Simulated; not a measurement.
**AlMgNH₄: single-point calculation**

AlMgNH₄, computed with RKS r2SCAN-D4/def2-TZVPP.

The geometry is a minimum found at another level. The geometry comes from this level: PBE0-D4/def2-TZVP.

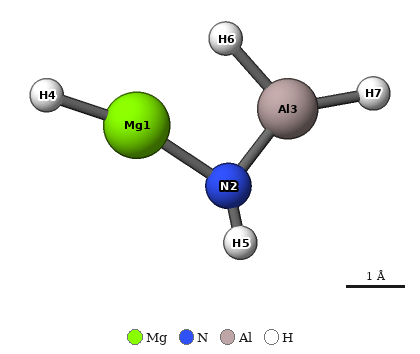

**Figure 1.** The structure (ball-and-stick view, seen at an oblique angle; atoms are numbered from 1 in the order of the input). Sticks mark near contacts. Bond lengths as drawn: Al–H 1.58 to 1.64 Å, Al–N 1.74 Å, H–Mg 1.70 Å, H–N 1.01 Å and Mg–N 1.95 Å.

## Results in brief

```json
{"quantity": "outcome", "value": "converged"}
{"quantity": "total energy", "value": "−13595.7819 eV"}
{"quantity": "mean-field energy", "value": "−13595.7532 eV"}
{"quantity": "dispersion energy", "value": "−0.0287 eV"}
{"quantity": "SCF solution under orbital rotations", "value": "stable"}
{"quantity": "hardware", "value": "2 threads of Arm Neoverse V1, 23 GiB of memory available, shared host"}
{"quantity": "wall time", "value": "4.2 s (CPU time 7.3 s)"}
{"quantity": "peak memory", "value": "0.19 GiB"}
```

## Input file
```yaml
crystal:
  periodic: [false, false, false]
  atoms:
    - {symbol: Mg, position_ang: [-1.365235, -0.033543, -0.633440]}
    - {symbol: N, position_ang: [0.337453, -0.923798, -0.313595]}
    - {symbol: Al, position_ang: [1.048872, 0.341898, 0.645678]}
    - {symbol: H, position_ang: [-2.937356, 0.373674, -1.136899]}
    - {symbol: H, position_ang: [0.721923, -1.813639, -0.588359]}
    - {symbol: H, position_ang: [-0.201262, 1.406275, 0.617365]}
    - {symbol: H, position_ang: [2.395615, 0.649124, 1.409241]}
basis:
  gaussian: {orbitals: def2-TZVPP}
hamiltonian: {xc: r2scan, dispersion: d4}
```

Run as:
```bash
dft run in.yaml --threads 2 --pin off --events-out ev --progress --plain --max-ram 4352MiB
```

## The program's output
```
Functional definition: r2SCAN
  name "r2SCAN"
  cite "Furness, Kaplan, Ning, Perdew & Sun, J. Phys. Chem. Lett. 11, 8208 (2020) doi:10.1021/acs.jpclett.0c02405"
  cite "Furness, Kaplan, Ning, Perdew & Sun, J. Phys. Chem. Lett. 11, 9248 (2020) doi:10.1021/acs.jpclett.0c03077"
  parent r2scan
  parameter k0 = 0.174
  parameter k1 = 0.065
  parameter a1 = 4.9479
  exchange = r2scan_x(k0 = k0, k1 = k1, a1 = a1)
  correlation = r2scan_c
948 factors; their error is unknown
mean field evaluation 1: about -13582.8238 eV, gradient 7.9e1 eV
mean field evaluation 2: about -13511.5237 eV, gradient 1.5e2 eV
mean field evaluation 4: about -13595.5873 eV, gradient 6.7e0 eV
mean field evaluation 8: about -13595.7531 eV, gradient 1.9e-1 eV
mean field evaluation 16: about -13595.7532 eV, gradient 3.2e-5 eV
mean field -13595.75317979 eV, -499.6347138248 hartree, gradient 3.2e-5 eV, S^2 0.000000; 0 other end points of the search recorded, 0 dependent functions left out
reference -13595.75319652 eV, -499.6347144397 hartree; 18, 18 occupied and 143, 143 virtual orbitals, 948 factors
Total energy: -13595.78192883 eV, -499.6357703325 hartree
```
